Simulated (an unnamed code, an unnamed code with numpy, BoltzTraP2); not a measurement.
# Strain and the band edges of CdF2

What does a small strain do to the gap and valleys of CdF2? The cell was relaxed beforehand at this level; its volume lies 5.0 % under that of the starting entry.

Method: DFT LDA, scalar-relativistic, plane waves, PAW, in the unnamed code.

### Step 1. The structure

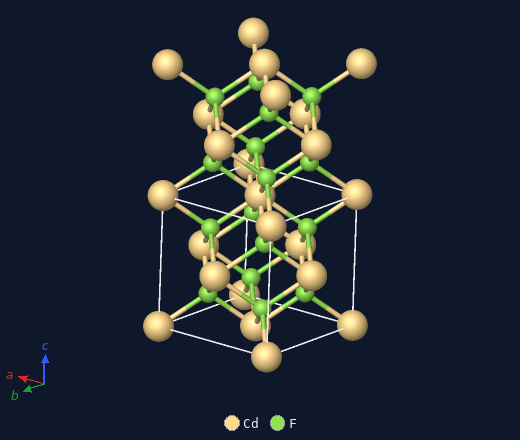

Start, viewed from a free direction; cadmium orange, fluorine green. 1×1×2 cells are drawn. This picture shows the conventional cell, with its axes. Some periodic images of atoms are drawn too.

### Step 2. Tighter thresholds

The runs that follow take small differences, which need a base closer to rest than an ordinary relaxation gives.

input.yaml reads:

```yaml
crystal:
  lattice:
    - [0.0, 2.6488276257, 2.6488276257]
    - [2.6488276257, 0.0, 2.6488276257]
    - [2.6488276257, 2.6488276257, 0.0]
  atoms:
    - { symbol: Cd, position: [0.0, 0.0, 0.0] }
    - { symbol: F, position: [0.25, 0.25, 0.25] }
    - { symbol: F, position: [0.75, 0.75, 0.75] }
kpoints:
  mp_grid: { grid: [8, 8, 8] }
hamiltonian:
  xc: lda
scf:
  occupations: { method: fixed }
output:
  forces: true
  stress: true
  eigenvalues: true
relax:
  adjacent_minimum: "off"
  f_tol: 0.001
  max_steps: 60
  cell: { stress_tol: 0.01 }
```

Launch:

```
$ dft run input.yaml --threads 2 --pin off --max-ram 5120MiB --backend cpu --events-out ev --progress --plain --runs-dir out
```

Numbers of over 12 decimals in the logs are rounded to 6 here.

Output:

```text
Engine: dft, aarch64-unknown-linux-gnu
Pseudopotentials: kind: paw
Pseudopotential: Cd, paw, valence charge 20, recommended cutoff 420 eV (normal), Cd.paw
Pseudopotential: F, paw, valence charge 7, recommended cutoff 420 eV (normal), F.paw
Functional definition: SPW92
  exchange = slater_x
  correlation = pw_c
Crystal: 3 atoms, lattice volume = 37.170 Å³
Basis set: ecut = 420 eV, 725 PW (Γ)
[...]
F+E_penalty+E_count = -9706.35155927 eV   max|allowed force component| = 2.467e-17 eV/Å   (the final SCF, on the basis selected at the relaxed cell)
  cell:  # Å, volume = 37.1649 Å³
    - [0, 2.648710, 2.648710]
    - [2.648710, 0, 2.648710]
    - [2.648710, 2.648710, 0]
  atoms:
    - { symbol: Cd, position: [0, 0, 0] }
    - { symbol: F, position: [0.25, 0.25, 0.25] }
    - { symbol: F, position: [0.750000, 0.750000, 0.750000] }
[key lines of the parts left out:]
SCF converged after 4 iterations
Free energy (F): -9706.351559 eV
Fermi energy:    6.809698 eV
P = ⅓ Tr σ = -0.0018 GPa (-0.018 kbar)
```

It took 1.8 s on 2 threads of Arm Neoverse V2, shared host; peak memory 0.29 GiB; 3.3 s of CPU time.

Little changed from the start: no atom moved by 0.005 Å and no cell edge by 0.1 %.

This step gave:

```yaml
free_energy: -9706.3516 eV
pressure: -0.001828 GPa
energy_per_atom: -3235.4505 eV
volume_per_atom: 12.39 Å³
vbm_k: 0.25, -0.5, -0.25
cbm_k: 0, 0, 0
gap_on_the_ground_state_mesh: 2.992 eV
direct_gap_on_the_ground_state_mesh: 3.398 eV
```

### Step 3. Effective masses

The curvature is taken from levels at small steps around each extremum, in 13 directions and at two step lengths.

input.yaml reads:

```yaml
crystal:
  lattice:
    - [0.0, 2.6487099273, 2.6487099273]
    - [2.6487099273, 0.0, 2.6487099273]
    - [2.6487099273, 2.6487099273, 0.0]
  atoms:
    - { symbol: Cd, position: [0.0, 0.0, 0.0] }
    - { symbol: F, position: [0.25, 0.25, 0.25] }
    - { symbol: F, position: [0.75, 0.75, 0.75] }
kpoints:
  mp_grid: { grid: [8, 8, 8] }
hamiltonian:
  xc: lda
scf:
  occupations: { method: gaussian, width: 0.01 }
  n_extra_bands: 9
output:
  eigenvalues: true
  eigenstates:
    kpoints:
      - [0.0, 0.0, 0.0]
      - [0.0, 0.003372442, 0.003372442]
      - [0.003372442, 0.0, 0.003372442]
      - [0.003372442, 0.003372442, 0.0]
      - [0.002384677, 0.002384677, 0.004769354]
      - [-0.002384677, 0.002384677, 0.0]
      - [0.002384677, 0.004769354, 0.002384677]
      - [-0.002384677, 0.0, 0.002384677]
      [... 151 more points cut here ...]
checkpoint:
  read: start.run
  write: ck
  compress: false
  write_wavefunctions: false
  write_every: 100000
```

Output:

```text
[...]
Crystal: 3 atoms, lattice volume = 37.165 Å³
Basis set: ecut = 420 eV, 725 PW (Γ)
Bands: 26, of which v1, the nominal top of the filled ones, is band 17 counted from 1 (16 counted from 0)
Symmetry: 48 space group operations
[...]
k-points: 29 of 512
[...]
--- Band table (eV; the first three rows and the last of 29) ---
  k-point 0: bands = [... 13 lower, 5.6546, 6.4038, 6.4038, 6.4038, 9.8021, 19.3470, 19.3470, 19.3470, ... 5 higher]
  k-point 1: bands = [... 13 lower, 5.5612, 6.2497, 6.3949, 6.3949, 10.4165, 18.6201, 19.6036, 19.6036, ... 5 higher]
  k-point 2: bands = [... 13 lower, 5.2695, 5.6410, 6.4087, 6.4087, 11.7833, 17.4427, 20.2719, 20.2719, ... 5 higher]
  k-point 28: bands = [... 13 lower, 5.1451, 5.1451, 6.0643, 6.8097, 15.0468, 18.0058, 18.5627, 18.5627, ... 5 higher]
[key lines of the parts left out:]
SCF converged after 2 iterations
Free energy (F): -9706.351559 eV
Fermi energy:    8.305951 eV
```

The job ended after 2.5 s (2 threads; peak memory 0.31 GiB; 4.8 s of CPU time).

Numbers from this step:

```
gap                             : 2.992 eV
least direct gap at the extrema : 3.398 eV
```

Principal masses from central differences at 0.008 and 0.03 1/Å; none where several bands meet, where no mass tensor could be fitted or where the gap at the point is too small for a parabola. Band extrema:

```csv
band,point,k1,k2,k3,valleys in the zone,degeneracy,E - E_VBM (eV),direct gap there (eV),m1 (m_e),m2 (m_e),m3 (m_e),DOS mass of one valley (m_e),conductivity mass (m_e),non-parabolicity (1/eV)
conduction,Γ,0,0,0,1,1,2.992,3.398,0.369,0.369,0.369,0.369,0.369,-
valence,W,0.25,-0.5,-0.25,6,1,0,8.237,2.17,2.17,6.47,3.12,2.79,-
valence,Γ,0,0,0,1,3,-0.4059,3.398,-,-,-,-,-,-
```

The refined gap is 2.992 eV, within a few meV of the value on the ground-state mesh.

### Step 4. Strained cell: uniform, +0.5 %

Uniform scaling of the cell gives the volume potentials and the stiffness against it.

The cell differs from the one that the last finished run ended in (a 3.746 → 3.765 Å, b 3.746 → 3.765 Å, c 3.746 → 3.765 Å).

input.yaml reads:

```yaml
crystal:
  lattice:
    - [0.0, 2.661953477, 2.661953477]
    - [2.661953477, 0.0, 2.661953477]
    - [2.661953477, 2.661953477, 0.0]
  atoms:
    - { symbol: Cd, position: [0.0, 0.0, 0.0] }
    - { symbol: F, position: [0.25, 0.25, 0.25] }
    - { symbol: F, position: [0.75, 0.75, 0.75] }
kpoints:
  mp_grid: { grid: [6, 6, 6] }
hamiltonian:
  xc: lda
scf:
  occupations: { method: gaussian, width: 0.01 }
  n_extra_bands: 6
output:
  forces: true
  stress: true
  eigenvalues: true
  eigenstates:
    kpoints:
      - [0.0, 0.0, 0.0]
      - [-0.250000142, 0.5, 0.249999858]
      - [0.5, -0.250000142, 0.249999858]
      - [-0.250000142, 0.249999858, 0.5]
  write_potential: true
  volumetric_format: npy
```

Output:

```text
[...]
Crystal: 3 atoms, lattice volume = 37.725 Å³
Basis set: ecut = 420 eV, 725 PW (Γ)
Bands: 23, of which v1, the nominal top of the filled ones, is band 17 counted from 1 (16 counted from 0)
[... 1 set-up line as in the run before ...]
[...]
k-points: 16 of 216
[...]
k-point 0: bands = [... 13 lower, 5.4543, 6.1383, 6.1383, 6.1383, 9.5044, 19.0386, 19.0386, 19.0386, ... 2 higher]
  k-point 1: bands = [... 13 lower, 5.2812, 5.8417, 6.1357, 6.1357, 10.5184, 17.9181, 19.4713, 19.4713, ... 2 higher]
  k-point 2: bands = [... 13 lower, 4.8175, 4.8652, 6.1783, 6.1783, 12.4607, 16.4263, 20.4485, 20.4485, ... 2 higher]
  k-point 15: bands = [... 13 lower, 4.2022, 5.6677, 5.8786, 6.5443, 14.6572, 17.1675, 17.8067, 19.3572, ... 2 higher]
[key lines of the parts left out:]
SCF converged after 6 iterations
Free energy (F): -9706.348180 eV
Fermi energy:    8.024382 eV
P = ⅓ Tr σ = -1.8301 GPa (-18.301 kbar)
```

The job ended after 0.66 s (2 threads; peak memory 0.33 GiB; 1.1 s of CPU time).

From the run's Fermi level; bands 1 to 17 are filled. Levels at the listed points:

```csv
k1,k2,k3,band 15 (eV),band 16 (eV),band 17 (eV),band 18 (eV),band 19 (eV),band 20 (eV)
0,0,0,-1.886,-1.886,-1.886,1.48,11.01,11.01
-0.25,0.5,0.25,-3.094,-2.168,-1.458,6.653,9.703,10.19
0.5,-0.25,0.25,-3.094,-2.168,-1.458,6.653,9.703,10.19
-0.25,0.25,0.5,-3.094,-2.168,-1.458,6.653,9.703,10.19
```

The pressure is -1.83 GPa.

The run ends at a pressure of -1.83 GPa.

### Step 5. Strained cell: uniform, -0.5 %

The same strain reversed: the difference of the two runs gives the linear term.

The cell differs from the one that the last finished run ended in (a 3.765 → 3.727 Å, b 3.765 → 3.727 Å, c 3.765 → 3.727 Å).

input.yaml, as its differences from that of step 4:

```diff
@@ -2,5 +2,5 @@
   lattice:
-    - [0.0, 2.661953477, 2.661953477]
-    - [2.661953477, 0.0, 2.661953477]
-    - [2.661953477, 2.661953477, 0.0]
+    - [0.0, 2.6354663777, 2.6354663777]
+    - [2.6354663777, 0.0, 2.6354663777]
+    - [2.6354663777, 2.6354663777, 0.0]
   atoms:
```

Output:

```text
[...]
Crystal: 3 atoms, lattice volume = 36.610 Å³
Basis set: ecut = 420 eV, 725 PW (Γ)
Bands: 23, of which v1, the nominal top of the filled ones, is band 17 counted from 1 (16 counted from 0)
[... 1 set-up line as in the run before ...]
[...]
k-points: 16 of 216
[...]
k-point 0: bands = [... 13 lower, 5.8593, 6.6764, 6.6764, 6.6764, 10.1066, 19.6607, 19.6607, 19.6607, ... 2 higher]
  k-point 1: bands = [... 13 lower, 5.6928, 6.3511, 6.6612, 6.6612, 11.1387, 18.5362, 20.1173, 20.1173, ... 2 higher]
  k-point 2: bands = [... 13 lower, 5.2117, 5.3121, 6.6968, 6.6968, 13.1284, 17.0376, 21.1575, 21.1575, ... 2 higher]
  k-point 15: bands = [... 13 lower, 4.6101, 6.1289, 6.3002, 7.0376, 15.4017, 17.8549, 18.3671, 20.0908, ... 2 higher]
[key lines of the parts left out:]
SCF converged after 6 iterations
Free energy (F): -9706.348206 eV
Fermi energy:    8.572121 eV
P = ⅓ Tr σ = 1.9792 GPa (19.792 kbar)
```

It took 1.1 s on 2 threads; peak memory 0.33 GiB.

From the run's Fermi level; bands 1 to 17 are filled. Levels at the listed points:

```csv
k1,k2,k3,band 15 (eV),band 16 (eV),band 17 (eV),band 18 (eV),band 19 (eV),band 20 (eV)
0,0,0,-1.896,-1.896,-1.896,1.534,11.09,11.09
-0.25,0.5,0.25,-3.206,-2.296,-1.512,6.852,9.717,10.35
0.5,-0.25,0.25,-3.206,-2.296,-1.512,6.852,9.717,10.35
-0.25,0.25,0.5,-3.206,-2.296,-1.512,6.852,9.717,10.35
```

The pressure is 1.98 GPa.

The run ends at a pressure of 1.98 GPa.

### Step 6. Strained cell: along z, +0.5 %

A stretch along z lowers the symmetry: it can split degenerate edges and shift valleys on the z axis against those on x and y.

The cell differs from the one that the last finished run ended in (a 3.727 → 3.755 Å, b 3.727 → 3.755 Å, c 3.727 → 3.746 Å).

input.yaml, as its differences from that of step 5:

```diff
@@ -2,5 +2,5 @@
   lattice:
-    - [0.0, 2.6354663777, 2.6354663777]
-    - [2.6354663777, 0.0, 2.6354663777]
-    - [2.6354663777, 2.6354663777, 0.0]
+    - [0.0, 2.6487099273, 2.661953477]
+    - [2.6487099273, 0.0, 2.661953477]
+    - [2.6487099273, 2.6487099273, 0.0]
   atoms:
```

Output:

```text
[...]
Crystal: 3 atoms, lattice volume = 37.351 Å³
Basis set: ecut = 420 eV, 725 PW (Γ)
Bands: 23, of which v1, the nominal top of the filled ones, is band 17 counted from 1 (16 counted from 0)
Symmetry: 16 space group operations
[...]
k-points: 30 of 216
[...]
k-point 0: bands = [... 13 lower, 5.6029, 6.3094, 6.3094, 6.3251, 9.7021, 19.2404, 19.2404, 19.2511, ... 2 higher]
  k-point 1: bands = [... 13 lower, 5.4281, 6.0084, 6.3057, 6.3102, 10.7222, 18.1218, 19.6841, 19.6850, ... 2 higher]
  k-point 2: bands = [... 13 lower, 4.9538, 5.0114, 6.3475, 6.3488, 12.6800, 16.6274, 20.6722, 20.6924, ... 2 higher]
  k-point 29: bands = [... 13 lower, 3.5624, 6.0758, 6.6352, 6.6352, 14.8468, 16.3597, 18.2910, 21.0734, ... 2 higher]
[key lines of the parts left out:]
SCF converged after 6 iterations
Free energy (F): -9706.351136 eV
Fermi energy:    8.206095 eV
P = ⅓ Tr σ = -0.6256 GPa (-6.256 kbar)
```

Run time: 1.4 s. Hardware: 2 threads; peak memory 0.33 GiB; 2.1 s of CPU time.

From the run's Fermi level; bands 1 to 17 are filled. Levels at the listed points:

```csv
k1,k2,k3,band 15 (eV),band 16 (eV),band 17 (eV),band 18 (eV),band 19 (eV),band 20 (eV)
0,0,0,-1.897,-1.897,-1.881,1.496,11.03,11.03
-0.25,0.5,0.25,-3.131,-2.218,-1.479,6.718,9.697,10.24
0.5,-0.25,0.25,-3.131,-2.218,-1.479,6.718,9.697,10.24
-0.25,0.25,0.5,-3.131,-2.198,-1.475,6.715,9.726,10.23
```

At this level the gap is 2.99 eV on the k-mesh of the self-consistent run, which can miss the band edges.

### Step 7. Strained cell: along z, -0.5 %

The opposite sign, so that central differences cancel the even orders.

The cell differs from the one that the last finished run ended in (a 3.755 → 3.736 Å, b 3.755 → 3.736 Å, γ 59.8 → 60.2°).

input.yaml, as its differences from that of step 6:

```diff
@@ -2,4 +2,4 @@
   lattice:
-    - [0.0, 2.6487099273, 2.661953477]
-    - [2.6487099273, 0.0, 2.661953477]
+    - [0.0, 2.6487099273, 2.6354663777]
+    - [2.6487099273, 0.0, 2.6354663777]
     - [2.6487099273, 2.6487099273, 0.0]
```

Output:

```text
[...]
Crystal: 3 atoms, lattice volume = 36.979 Å³
Basis set: ecut = 420 eV, 725 PW (Γ)
Bands: 23, of which v1, the nominal top of the filled ones, is band 17 counted from 1 (16 counted from 0)
[... 1 set-up line as in the run before ...]
[...]
k-points: 30 of 216
[...]
k-point 0: bands = [... 13 lower, 5.7537, 6.4832, 6.4993, 6.4993, 9.9028, 19.4444, 19.4548, 19.4548, ... 2 higher]
  k-point 1: bands = [... 13 lower, 5.5660, 6.1782, 6.4808, 6.4854, 10.9289, 18.3278, 19.8997, 19.9001, ... 2 higher]
  k-point 2: bands = [... 13 lower, 5.0850, 5.1602, 6.5202, 6.5213, 12.9023, 16.8312, 20.9081, 20.9291, ... 2 higher]
  k-point 29: bands = [... 13 lower, 3.7415, 6.2587, 6.7900, 6.7900, 15.0771, 16.5619, 18.4785, 21.2944, ... 2 higher]
[key lines of the parts left out:]
SCF converged after 6 iterations
Free energy (F): -9706.351003 eV
Fermi energy:    8.389037 eV
P = ⅓ Tr σ = 0.6431 GPa (6.431 kbar)
```

Elapsed: 1.4 s, on 2 threads; peak memory 0.33 GiB; 2 s of CPU time.

From the run's Fermi level; bands 1 to 17 are filled. Levels at the listed points:

```csv
k1,k2,k3,band 15 (eV),band 16 (eV),band 17 (eV),band 18 (eV),band 19 (eV),band 20 (eV)
0,0,0,-1.906,-1.89,-1.89,1.514,11.06,11.07
-0.25,0.5,0.25,-3.167,-2.248,-1.495,6.781,9.721,10.28
0.5,-0.25,0.25,-3.167,-2.248,-1.495,6.781,9.721,10.28
-0.25,0.25,0.5,-3.172,-2.268,-1.5,6.785,9.691,10.3
```

The run ends at a pressure of 0.64 GPa.

### Step 8. Strained cell: shear along [111], +0.5 %

A shear along [111] gives the trigonal potential and C44. The ions follow it, since the sublattices can shift against each other.

The cell differs from the one that the last finished run ended in (a 3.736 → 3.765 Å, b 3.736 → 3.765 Å, c 3.746 → 3.765 Å, α 59.9 → 59.3°, β 59.9 → 59.3°, γ 60.2 → 59.3°).

input.yaml, the sections that differ from step 7:

```yaml
crystal:
  lattice:
    - [0.0264870993, 2.661953477, 2.661953477]
    - [2.661953477, 0.0264870993, 2.661953477]
    - [2.661953477, 2.661953477, 0.0264870993]
  atoms:
    - { symbol: Cd, position: [0.0, 0.0, 0.0] }
    - { symbol: F, position: [0.25, 0.25, 0.25] }
    - { symbol: F, position: [0.75, 0.75, 0.75] }
relax:
  adjacent_minimum: "off"
  f_tol: 0.002
  max_steps: 30
# kpoints, hamiltonian, scf, output: as in step 7
```

Output:

```text
[...]
k-point 31: bands = [... 13 lower, 4.7046, 4.7046, 6.5002, 6.5002, 14.0748, 15.7016, 21.4759, 21.4759, ... 2 higher]
--- Relaxed structure (3 steps of the walk, 3 accepted, 0 SCFs on fresh bases) ---
  F+E_penalty+E_count = -9706.35072650 eV   max|allowed force component| = 1.119e-5 eV/Å
  atoms:
    - { symbol: Cd, position: [0, 0, 0] }
    - { symbol: F, position: [0.249393, 0.249393, 0.249393] }
    - { symbol: F, position: [0.750607, 0.750607, 0.750607] }
[key lines of the parts left out:]
SCF converged after 5 iterations
Free energy (F): -9706.350727 eV
Fermi energy:    8.296826 eV
P = ⅓ Tr σ = 0.0228 GPa (0.228 kbar)
```

Wall time 2.5 s (2 threads); peak memory 0.33 GiB.

From the run's Fermi level; bands 1 to 17 are filled. Levels at the listed points:

```csv
k1,k2,k3,band 15 (eV),band 16 (eV),band 17 (eV),band 18 (eV),band 19 (eV),band 20 (eV)
0,0,0,-1.931,-1.873,-1.873,1.507,10.86,11.15
-0.25,0.5,0.25,-3.133,-2.232,-1.486,6.752,9.711,10.25
0.5,-0.25,0.25,-3.133,-2.232,-1.486,6.752,9.711,10.25
-0.25,0.25,0.5,-3.133,-2.232,-1.486,6.752,9.711,10.25
```

### Step 9. Strained cell: shear along [111], -0.5 %

The opposite sign, so that central differences cancel the even orders.

The cell differs from the one that the last finished run ended in (a 3.765 → 3.727 Å, b 3.765 → 3.727 Å, c 3.765 → 3.727 Å, α 59.3 → 60.7°, β 59.3 → 60.7°, γ 59.3 → 60.7°).

input.yaml, as its differences from that of step 8:

```diff
@@ -2,5 +2,5 @@
   lattice:
-    - [0.0264870993, 2.661953477, 2.661953477]
-    - [2.661953477, 0.0264870993, 2.661953477]
-    - [2.661953477, 2.661953477, 0.0264870993]
+    - [-0.0264870993, 2.6354663777, 2.6354663777]
+    - [2.6354663777, -0.0264870993, 2.6354663777]
+    - [2.6354663777, 2.6354663777, -0.0264870993]
   atoms:
```

Output:

```text
[...]
Crystal: 3 atoms, lattice volume = 37.162 Å³
Basis set: ecut = 420 eV, 725 PW (Γ)
Bands: 23, of which v1, the nominal top of the filled ones, is band 17 counted from 1 (16 counted from 0)
Symmetry: 12 space group operations
[...]
k-points: 32 of 216
[...]
k-point 31: bands = [... 13 lower, 4.7003, 4.7003, 6.4320, 6.4320, 14.1972, 15.8161, 21.3184, 21.3184, ... 2 higher]
--- Relaxed structure (3 steps of the walk, 3 accepted, 0 SCFs on fresh bases) ---
  F+E_penalty+E_count = -9706.35064803 eV   max|allowed force component| = 2.529e-5 eV/Å
  atoms:
    - { symbol: Cd, position: [0, 0, 0] }
    - { symbol: F, position: [0.250685, 0.250685, 0.250685] }
    - { symbol: F, position: [0.749315, 0.749315, 0.749315] }
[key lines of the parts left out:]
SCF converged after 5 iterations
Free energy (F): -9706.350648 eV
Fermi energy:    8.296803 eV
P = ⅓ Tr σ = 0.0213 GPa (0.213 kbar)
```

The job ended after 2.4 s (2 threads; peak memory 0.33 GiB).

From the run's Fermi level; bands 1 to 17 are filled. Levels at the listed points:

```csv
k1,k2,k3,band 15 (eV),band 16 (eV),band 17 (eV),band 18 (eV),band 19 (eV),band 20 (eV)
0,0,0,-1.911,-1.911,-1.855,1.507,10.96,10.96
-0.25,0.5,0.25,-3.133,-2.232,-1.486,6.752,9.711,10.25
0.5,-0.25,0.25,-3.133,-2.232,-1.486,6.752,9.711,10.25
-0.25,0.25,0.5,-3.133,-2.232,-1.486,6.752,9.711,10.25
```

### Step 10. Deformation potentials

Levels of different cells share no zero. Differences between bands need none; single edges are taken against the potential at the nuclei and a deep semicore band.

This step: DFT LDA, scalar-relativistic, plane waves, PAW (unnamed code with numpy post-processing).

Numbers from this step:

```
bulk modulus                            : 127 GPa
conduction volume potential             : -2.144 eV, from the deepest semicore band
valence volume potential                : 1.474 eV, from the deepest semicore band
C11                                     : 205.2 GPa
C12                                     : 87.7 GPa
C44                                     : 25.2 GPa
volume deformation potential of the gap : -3.618 eV, dE_gap/dlnV
pressure coefficient of the gap         : 28.5 meV/GPa
```

Central differences at +-0.005; hydro per unit volume strain; trig: xy = yz = xz; mean over a degenerate set; potential at the nuclei: smooth potential under a Gaussian of 0.2 Å, mean over atoms; neither reference gives absolute potentials. Deformation, by row:

```csv
strain,band,point,kx (Å⁻¹),ky (Å⁻¹),kz (Å⁻¹),"dE/d(strain), from the electrostatic potential at the nuclei (eV)",the same from the deepest semicore band (eV),lowest branch less the mean (eV),highest branch less the mean (eV)
hydro,conduction,Γ,0,0,0,-4.823,-2.144,-,-
hydro,valence,W,0,0.593,-1.186,-1.205,1.474,-,-
zz,conduction,Γ,0,0,0,-4.825,-2.14,-,-
zz,valence,W,0,0.593,-1.186,-1.514,1.171,-,-
zz,valence,W,0,1.186,0.593,-0.59,2.095,-,-
trig,conduction,Γ,0,0,0,0.012,0.002,-,-
trig,valence,W,0,0.593,-1.186,-0.019,-0.029,-,-
```

One per cent more volume, by uniform scaling, moves the gap of 2.99 eV by -36 meV.

### Step 11. Summary of results

* bulk modulus: 127 GPa
* conduction volume potential: -2.144 eV, from the deepest semicore band
* valence volume potential: 1.474 eV, from the deepest semicore band
* C11: 205.2 GPa
* C12: 87.7 GPa
* C44: 25.2 GPa
* volume deformation potential of the gap: -3.618 eV, dE_gap/dlnV
* pressure coefficient of the gap: 28.5 meV/GPa

**Reading.** The gap changes by -3.62 eV per unit of uniform volume strain, and by 28 meV per GPa of hydrostatic pressure. Uniform shrinking of the cell opens the gap. Differences between bands need no reference. Shifts of a single edge depend on the reference, and neither one used here is absolute. Spin–orbit coupling is left out, which can shift and split bands of the heavier elements. Heavy hole masses rest on level differences of a few meV, which the changing plane-wave count disturbs at this cutoff; they can be off by a quarter.

[Launcher and loader lines and one remark on files are left out of these logs.]

[Logs are printed without paths, hosts, clocks, repeated set-up lines and the standing remarks that a program may print on its own settings, such as how far it seeks lower states.]

[Hosts, paths, dates, database ids (printed as entryN), source tags and the programs' standing remarks are cut or masked in the printed files.]
